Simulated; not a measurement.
# LaN: crystal structure

LaN in the tetragonal space group P4/nmm, with a = 4.352 Å and c = 3.548 Å. This is the relaxed structure, by LDA.

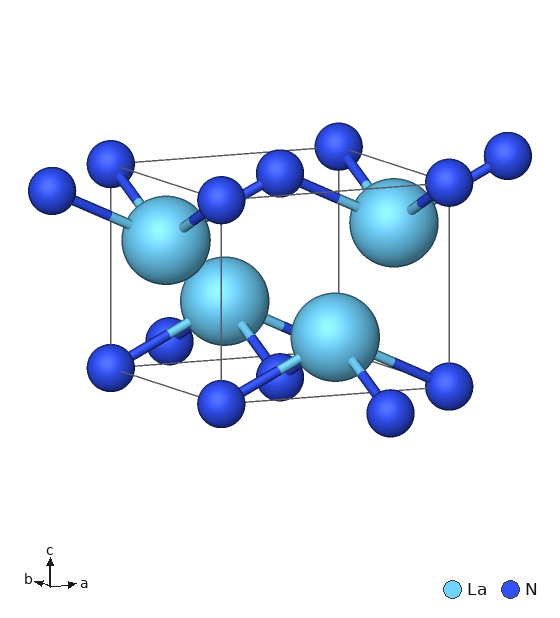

Thin lines mark the conventional cell. Atoms beyond the cell are drawn where they complete the neighbours of those inside.

Around each La lie four N, 2.40 Å away. Each N is bound to four La. The bonds drawn link the atoms into layers; none run from one layer to the next.

The conventional cell holds 2 formula units in 67.2 Å³, which makes a density of 7.56 g/cm³. This is not the usual form of LaN, which has the space group Fm3̄m.

The run (cell relaxation, LDA, LaN, 4 atoms, k-mesh 6×6×8, cutoff 420 eV) took 14 s on 4 threads of Arm Neoverse V1, shared host.
